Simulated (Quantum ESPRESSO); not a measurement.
# Bilayer T-ZrS2: surface electronic structure, part 5 of 5

Aim: the bands that angle-resolved photoemission would see on bilayer T-ZrS2, and the vacuum level.

Quantum ESPRESSO 7.5; DFT, PBEsol, plane waves, ultrasoft GBRV pseudopotentials, scalar-relativistic (the session's first sound run).

So far, gap on the k-mesh (eV): step 2 (relaxing the atoms) 0.968; step 3 (self-consistent run) 0.976; step 6 (with spin–orbit coupling: self-consistent run) 0.924.

**8. With spin–orbit coupling**

Level of this step: DFT, PBEsol, plane waves, norm-conserving PseudoDojo pseudopotentials, with spin-orbit coupling (Quantum ESPRESSO).

The bands are solved at chosen points on the fixed potential.

bands.in reads:

```
&control
  calculation = 'bands'
  prefix = 'pes'
  outdir = './tmp'
  pseudo_dir = './pp'
  verbosity = 'high'
/
&system
  ibrav = 0
  nat = 6
  ntyp = 2
  ecutwfc = 66.0
  ecutrho = 264.0
  occupations = 'smearing'
  nbnd = 66
  smearing = 'fd'
  degauss = 0.00147
  noncolin = .true.
  lspinorb = .true.
/
&electrons
  conv_thr = 3.6e-08
  mixing_beta = 0.3
  electron_maxstep = 120
  mixing_mode = 'local-TF'
  diago_full_acc = .true.
/
ATOMIC_SPECIES
S 32.0600 S.upf
Zr 91.2240 Zr.upf
CELL_PARAMETERS angstrom
 3.629999010 0.000000000 0.000000000
 -1.814999510 3.143669900 0.000000000
 0.000000000 0.000000000 23.765639840
ATOMIC_POSITIONS crystal
S 0.333333330 0.666666670 0.677352360
Zr 0.000000000 0.000000000 0.616735210
S 0.666666670 0.333333330 0.556102420
S 0.333333330 0.666666670 0.443897580
Zr 0.000000000 0.000000000 0.383264790
S 0.666666670 0.333333330 0.322647640
K_POINTS crystal
61
 0.33333333 0.33333333 0.00000000 1
 0.31666667 0.31666667 0.00000000 1
 0.30000000 0.30000000 0.00000000 1
 0.28333333 0.28333333 0.00000000 1
 0.26666667 0.26666667 0.00000000 1
 0.25000000 0.25000000 0.00000000 1
 ! [... 53 more points ...]
 0.34166667 0.31666667 0.00000000 1
 0.33333333 0.33333333 0.00000000 1
```

Started as:

```
OMP_NUM_THREADS=1 mpirun -n 4 pw.x -nk 4 -in bands.in > bands.out
```

The log of the run:

```text
[banner, memory and clock lines left out]
Program PWSCF v.7.5 starts

          URL

     Atomic positions and unit cell read from directory:
     ./tmp/pes.save/

     Message from routine setup:
     using ibrav=0 with symmetry is DISCOURAGED, use correct ibrav instead

     G-vector sticks info

     bravais-lattice index     =            0
     lattice parameter (alat)  =       6.8597  a.u.
     unit-cell volume          =    1830.1621 (a.u.)^3
     number of atoms/cell      =            6
     number of atomic types    =            2
     number of electrons       =        48.00
     number of Kohn-Sham states=           66
     kinetic-energy cutoff     =      66.0000  Ry
     charge density cutoff     =     264.0000  Ry
     Exchange-correlation= PBESOL
                           (   1   4  10   8   0   0   0)
     Non magnetic calculation with spin-orbit

     celldm(1)=   6.859704  celldm(2)=   0.000000  celldm(3)=   0.000000
     celldm(4)=   0.000000  celldm(5)=   0.000000  celldm(6)=   0.000000

     crystal axes: (cart. coord. in units of alat)
               a(1) = (   1.000000   0.000000   0.000000 )
               a(2) = (  -0.500000   0.866025   0.000000 )
               a(3) = (   0.000000   0.000000   6.547010 )

     reciprocal axes: (cart. coord. in units 2 pi/alat)
               b(1) = (  1.000000  0.577351 -0.000000 )
               b(2) = (  0.000000  1.154701  0.000000 )
               b(3) = (  0.000000 -0.000000  0.152741 )

     PseudoPot. # 1 for S  read from file:
     ./pp/S.upf
     Pseudo is Norm-conserving + core correction, Zval =  6.0
     Generated using ONCVPSP code by D. R. Hamann
     Using radial grid of 1146 points, 10 beta functions with:
                l(1) =   0
                l(2) =   0
                l(3) =   1
                l(4) =   1
                l(5) =   1
                l(6) =   1
                l(7) =   2
                l(8) =   2
                l(9) =   2
               l(10) =   2

     PseudoPot. # 2 for Zr read from file:
     ./pp/Zr.upf
     Pseudo is Norm-conserving + core correction, Zval = 12.0
     Generated using ONCVPSP code by D. R. Hamann
     Using radial grid of 1604 points, 10 beta functions with:
                l(1) =   0
                l(2) =   0
                l(3) =   1
                l(4) =   1
                l(5) =   1
                l(6) =   1
                l(7) =   2
                l(8) =   2
                l(9) =   2
               l(10) =   2

     atomic species   valence    mass     pseudopotential
     S                 6.00    32.06000     S ( 1.00)
     Zr               12.00    91.22400     Zr( 1.00)

     12 Sym. Ops., with inversion, found

                                    s                        frac. trans.

      isym =  1     identity

 cryst.   s( 1) = (     1          0          0      )
                  (     0          1          0      )
                  (     0          0          1      )

 cart.    s( 1) = (  1.0000000 -0.0000000  0.0000000 )
                  (  0.0000000  1.0000000  0.0000000 )
                  (  0.0000000  0.0000000  1.0000000 )

      isym =  2     180 deg rotation - cart. axis [1,0,0]

 cryst.   s( 2) = (     1          0          0      )
                  (    -1         -1          0      )
                  (     0          0         -1      )

 cart.    s( 2) = (  1.0000000  0.0000000  0.0000000 )
                  (  0.0000000 -1.0000000  0.0000000 )
                  (  0.0000000  0.0000000 -1.0000000 )

      isym =  3     120 deg rotation - cryst. axis [0,0,1]

 cryst.   s( 3) = (     0          1          0      )
                  (    -1         -1          0      )
                  (     0          0          1      )

 cart.    s( 3) = ( -0.5000000 -0.8660258  0.0000000 )
                  (  0.8660250 -0.5000000  0.0000000 )
                  (  0.0000000  0.0000000  1.0000000 )

      isym =  4     120 deg rotation - cryst. axis [0,0,-1]

 cryst.   s( 4) = (    -1         -1          0      )
                  (     1          0          0      )
                  (     0          0          1      )

 cart.    s( 4) = ( -0.5000000  0.8660258  0.0000000 )
                  ( -0.8660250 -0.5000000  0.0000000 )
                  (  0.0000000  0.0000000  1.0000000 )

      isym =  5     180 deg rotation - cryst. axis [0,1,0]

 cryst.   s( 5) = (    -1         -1          0      )
[...]
cart.    s( 5) = ( -0.5000000 -0.8660258  0.0000000 )
[...]
isym =  6     180 deg rotation - cryst. axis [1,1,0]

 cryst.   s( 6) = (     0          1          0      )
[...]
cart.    s( 6) = ( -0.5000000  0.8660258  0.0000000 )
[...]
isym =  7     inversion

 cryst.   s( 7) = (    -1          0          0      )
[...]
cart.    s( 7) = ( -1.0000000  0.0000000  0.0000000 )
[...]
isym =  8     inv. 180 deg rotation - cart. axis [1,0,0]

 cryst.   s( 8) = (    -1          0          0      )
[...]
cart.    s( 8) = ( -1.0000000 -0.0000000  0.0000000 )
[...]
isym =  9     inv. 120 deg rotation - cryst. axis [0,0,1]

 cryst.   s( 9) = (     0         -1          0      )
[...]
cart.    s( 9) = (  0.5000000  0.8660258  0.0000000 )
[...]
isym = 10     inv. 120 deg rotation - cryst. axis [0,0,-1]

 cryst.   s(10) = (     1          1          0      )
[...]
cart.    s(10) = (  0.5000000 -0.8660258  0.0000000 )
[...]
isym = 11     inv. 180 deg rotation - cryst. axis [0,1,0]

 cryst.   s(11) = (     1          1          0      )
                  (     0         -1          0      )
                  (     0          0          1      )

 cart.    s(11) = (  0.5000000  0.8660258  0.0000000 )
                  (  0.8660250 -0.5000000  0.0000000 )
                  (  0.0000000  0.0000000  1.0000000 )

      isym = 12     inv. 180 deg rotation - cryst. axis [1,1,0]

 cryst.   s(12) = (     0         -1          0      )
                  (    -1          0          0      )
                  (     0          0          1      )

 cart.    s(12) = (  0.5000000 -0.8660258  0.0000000 )
                  ( -0.8660250 -0.5000000  0.0000000 )
                  (  0.0000000  0.0000000  1.0000000 )

   Cartesian axes

     site n.     atom                  positions (alat units)
         1        S      tau(   1) = (  -0.0000000   0.5773500   4.4346327  )
         2        Zr     tau(   2) = (   0.0000000   0.0000000   4.0377716  )
         3        S      tau(   3) = (   0.5000000   0.2886750   3.6408081  )
[...]
k(    3) = (   0.3000000   0.5196155   0.0000000), wk =   0.0163934
        k(    4) = (   0.2833333   0.4907480   0.0000000), wk =   0.0163934
        k(    5) = (   0.2666667   0.4618804   0.0000000), wk =   0.0163934
        k(    6) = (   0.2500000   0.4330129   0.0000000), wk =   0.0163934
        k(    7) = (   0.2333333   0.4041454   0.0000000), wk =   0.0163934
        k(    8) = (   0.2166667   0.3752779   0.0000000), wk =   0.0163934
        k(    9) = (   0.2000000   0.3464103   0.0000000), wk =   0.0163934
        k(   10) = (   0.1833333   0.3175428   0.0000000), wk =   0.0163934
        k(   11) = (   0.1666667   0.2886753   0.0000000), wk =   0.0163934
        k(   12) = (   0.1500000   0.2598077   0.0000000), wk =   0.0163934
        k(   13) = (   0.1333333   0.2309402   0.0000000), wk =   0.0163934
        k(   14) = (   0.1166667   0.2020727   0.0000000), wk =   0.0163934
        k(   15) = (   0.1000000   0.1732052   0.0000000), wk =   0.0163934
        k(   16) = (   0.0833333   0.1443376   0.0000000), wk =   0.0163934
[...]
cryst. coord.
[...]
k(   54) = (   0.3916667   0.2166667   0.0000000), wk =   0.0163934
        k(   55) = (   0.3833333   0.2333333   0.0000000), wk =   0.0163934
        k(   56) = (   0.3750000   0.2500000   0.0000000), wk =   0.0163934
        k(   57) = (   0.3666667   0.2666667   0.0000000), wk =   0.0163934
        k(   58) = (   0.3583333   0.2833333   0.0000000), wk =   0.0163934
        k(   59) = (   0.3500000   0.3000000   0.0000000), wk =   0.0163934
        k(   60) = (   0.3416667   0.3166667   0.0000000), wk =   0.0163934
        k(   61) = (   0.3333333   0.3333333   0.0000000), wk =   0.0163934

     Dense  grid:   132659 G-vectors     FFT dimensions: (  36,  36, 240)

     Dynamical RAM for                 wfc:      33.38 MB

     Dynamical RAM for     wfc (w. buffer):      33.38 MB

     Dynamical RAM for           str. fact:       4.05 MB

     Dynamical RAM for           local pot:       0.00 MB

     Dynamical RAM for          nlocal pot:      51.58 MB

     Dynamical RAM for                qrad:       6.83 MB

     Dynamical RAM for          rho,v,vnew:      52.77 MB

     Dynamical RAM for           G-vectors:       8.60 MB

     Dynamical RAM for          h,s,v(r/c):       0.80 MB

     Dynamical RAM for          <psi|beta>:       0.41 MB

     Dynamical RAM for                 psi:      66.75 MB

     Dynamical RAM for                hpsi:      66.75 MB

     Dynamical RAM for      wfcinit/wfcrot:      50.17 MB

     The potential is recalculated from file :
     ./tmp/pes.save/charge-density

     Starting wfcs are   72 randomized atomic wfcs

     Band Structure Calculation
     Davidson diagonalization with overlap

     Computing kpt #:     1  of    16 on this pool

     Computing kpt #:     2  of    16 on this pool

     Computing kpt #:     3  of    16 on this pool

     Computing kpt #:     4  of    16 on this pool

     Computing kpt #:     5  of    16 on this pool

     Computing kpt #:     6  of    16 on this pool

     Computing kpt #:     7  of    16 on this pool

     Computing kpt #:     8  of    16 on this pool

     Computing kpt #:     9  of    16 on this pool

     Computing kpt #:    10  of    16 on this pool

     Computing kpt #:    11  of    16 on this pool

     Computing kpt #:    12  of    16 on this pool

     Computing kpt #:    13  of    16 on this pool

     Computing kpt #:    14  of    16 on this pool

     Computing kpt #:    15  of    16 on this pool

     Computing kpt #:    16  of    16 on this pool

     ethr =  7.50E-11,  avg # of iterations = 57.7

     End of band structure calculation

          k = 0.3333 0.5774 0.0000 ( 16605 PWs)   bands (ev):

   -48.3193 -48.3193 -48.3193 -48.3193 -27.6711 -27.6711 -27.6710 -27.6710
   -25.9705 -25.9705 -25.9701 -25.9701 -25.8861 -25.8861 -25.8859 -25.8859
   -11.0837 -11.0837 -11.0522 -11.0522 -10.9993 -10.9993 -10.9675 -10.9675
    -3.3230  -3.3230  -3.2957  -3.2957  -3.1603  -3.1603  -3.0667  -3.0667
    -3.0451  -3.0451  -2.7958  -2.7958  -1.6895  -1.6895  -1.6733  -1.6733
    -1.5769  -1.5769  -1.4651  -1.4651  -1.4611  -1.4611  -1.1035  -1.1035
     2.6345   2.6345   2.7250   2.7250   3.3310   3.3310   3.3952   3.3952
     3.5611   3.5611   3.6293   3.6293   5.5862   5.5862   5.6092   5.6092
     6.0194   6.0194

          k = 0.3167 0.5485 0.0000 ( 16599 PWs)   bands (ev):

   -48.3194 -48.3194 -48.3194 -48.3194 -27.6708 -27.6708 -27.6707 -27.6707
   -25.9706 -25.9706 -25.9702 -25.9702 -25.8850 -25.8850 -25.8848 -25.8848
   -11.1029 -11.1029 -11.0564 -11.0564 -10.9901 -10.9901 -10.9643 -10.9643
    -3.3674  -3.3674  -3.3339  -3.3339  -3.2032  -3.2032  -3.0681  -3.0681
    -2.9498  -2.9498  -2.7188  -2.7188  -1.7059  -1.7059  -1.6885  -1.6885
    -1.6535  -1.6535  -1.4465  -1.4465  -1.3883  -1.3883  -1.0908  -1.0908
     2.6266   2.6266   2.6980   2.6980   3.2681   3.2681   3.4881   3.4881
     3.5285   3.5285   3.6595   3.6595   5.4606   5.4606   5.7609   5.7609
     5.8374   5.8374

          k = 0.3000 0.5196 0.0000 ( 16627 PWs)   bands (ev):

[...]
5.9603   5.9603

          k = 0.2833 0.4907 0.0000 ( 16619 PWs)   bands (ev):

[...]
6.1597   6.1597

          k = 0.2667 0.4619 0.0000 ( 16629 PWs)   bands (ev):

[...]
6.3416   6.3416

          k = 0.2500 0.4330 0.0000 ( 16623 PWs)   bands (ev):

[...]
6.4049   6.4049

          k = 0.2333 0.4041 0.0000 ( 16613 PWs)   bands (ev):

[...]
6.2509   6.2509

          k = 0.2167 0.3753 0.0000 ( 16583 PWs)   bands (ev):

[...]
6.0423   6.0423

          k = 0.2000 0.3464 0.0000 ( 16589 PWs)   bands (ev):

[...]
5.8043   5.8043

          k = 0.1833 0.3175 0.0000 ( 16575 PWs)   bands (ev):

[...]
5.5618   5.5618

          k = 0.1667 0.2887 0.0000 ( 16543 PWs)   bands (ev):

[...]
5.3420   5.3420

          k = 0.1500 0.2598 0.0000 ( 16523 PWs)   bands (ev):

[...]
5.1861   5.1861

          k = 0.1333 0.2309 0.0000 ( 16545 PWs)   bands (ev):

[...]
5.1863   5.1863

          k = 0.1167 0.2021 0.0000 ( 16523 PWs)   bands (ev):

[...]
5.2022   5.2022

          k = 0.1000 0.1732 0.0000 ( 16521 PWs)   bands (ev):

[...]
5.2658   5.2658

          k = 0.0833 0.1443 0.0000 ( 16523 PWs)   bands (ev):

[...]
5.3357   5.3357

[...]
k = 0.4417 0.3897 0.0000 ( 16570 PWs)   bands (ev):

[...]
6.4220   6.4220

          k = 0.4333 0.4041 0.0000 ( 16589 PWs)   bands (ev):

[...]
6.4079   6.4079

          k = 0.4250 0.4186 0.0000 ( 16593 PWs)   bands (ev):

[...]
6.3777   6.3777

          k = 0.4167 0.4330 0.0000 ( 16593 PWs)   bands (ev):

[...]
6.3349   6.3349

          k = 0.4083 0.4474 0.0000 ( 16591 PWs)   bands (ev):

[...]
6.2819   6.2819

          k = 0.4000 0.4619 0.0000 ( 16597 PWs)   bands (ev):

[...]
6.2205   6.2205

          k = 0.3917 0.4763 0.0000 ( 16591 PWs)   bands (ev):

[...]
6.1521   6.1521

          k = 0.3833 0.4907 0.0000 ( 16595 PWs)   bands (ev):

   -48.3200 -48.3200 -48.3200 -48.3200 -27.6692 -27.6692 -27.6691 -27.6691
   -25.9740 -25.9740 -25.9737 -25.9737 -25.8752 -25.8752 -25.8750 -25.8750
   -11.2014 -11.2014 -11.1335 -11.1335 -10.9357 -10.9357 -10.9023 -10.9023
    -3.6434  -3.6434  -3.6245  -3.6245  -3.1785  -3.1785  -3.0367  -3.0367
    -2.4955  -2.4955  -2.3192  -2.3192  -1.8566  -1.8566  -1.7736  -1.7736
    -1.7308  -1.7308  -1.5337  -1.5337  -1.0638  -1.0638  -1.0508  -1.0508
     2.3840   2.3840   2.4727   2.4727   3.4711   3.4711   3.5637   3.5637
     3.6225   3.6225   3.6862   3.6862   5.3942   5.3942   5.5208   5.5208
     6.0782   6.0782

[... further rows ...]
```

Run time: 8 min. Hardware: 4 MPI ranks of Intel Xeon Platinum 8559C (Emerald Rapids), shared host; 32 min of CPU time.

This step gave:

| Quantity | Value |
| --- | --- |
| gap on the path | 0.9243 eV |
| least direct gap on the path | 1.524 eV |
| valence top on path | 1.00e-4 eV |

Electronic bands along the path, in eV, zero at the valence-band maximum; v1 is the highest filled band, c1 the lowest empty one:

| point | v4 | v3 | v2 | v1 | c1 | c2 | c3 | c4 |
| --- | --- | --- | --- | --- | --- | --- | --- | --- |
| K | -1.84 | -1.84 | -1.48 | -1.48 | 2.25 | 2.25 | 2.35 | 2.35 |
| Γ | -0.08 | -0.08 | 0.00 | 0.00 | 1.52 | 1.52 | 1.53 | 1.53 |
| M | -0.98 | -0.98 | -0.86 | -0.86 | 0.92 | 0.92 | 1.02 | 1.02 |
| K | -1.84 | -1.84 | -1.48 | -1.48 | 2.25 | 2.25 | 2.35 | 2.35 |

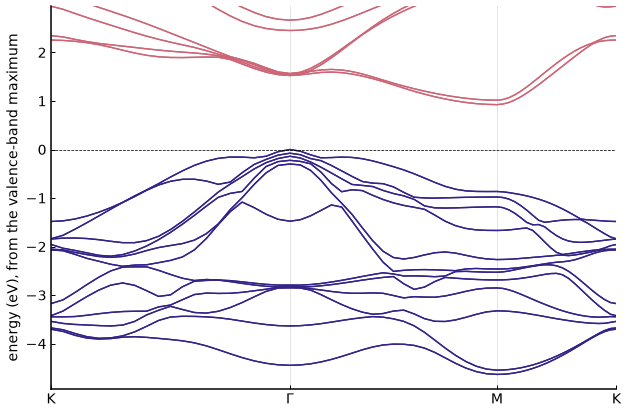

Electronic bands along the path; lines of filled and empty bands in two colours.

On this path the gap is indirect, 0.92 eV, with the valence top at Γ and the conduction bottom at M. The least direct gap is 1.52 eV.

**9. What came out**

| Item | Value |
| --- | --- |
| ionisation potential | 6.36 eV |
| electron affinity (Kohn–Sham) | 5.38 eV |

In words: The valence top of bilayer T-ZrS2 lies 6.36 eV below the vacuum and the lowest empty level 5.38 eV without spin–orbit coupling (6.31 and 5.38 eV with it). The gap on the path is indirect, from Γ to M; with spin–orbit coupling it is indirect, from Γ to M, 0.92 eV. The in-plane lattice is the parent's, not this functional's own, and band edges are sensitive to such strain. The affinity uses the Kohn–Sham gap, which is too small, so the true affinity is lower and the true ionisation potential usually higher.

[Logs are printed without paths, hosts, clocks, repeated set-up lines and the standing remarks that a program may print on its own settings, such as how far it seeks lower states.]

[Hosts, paths, dates, database ids (printed as entryN), source tags and the programs' standing remarks are cut or masked in the printed files.]

[Maps of the electrostatic potential energy from the unnamed code leave out the sawtooth potential of an applied field or a dipole correction, so their vacuum need not be flat; work functions include it.]
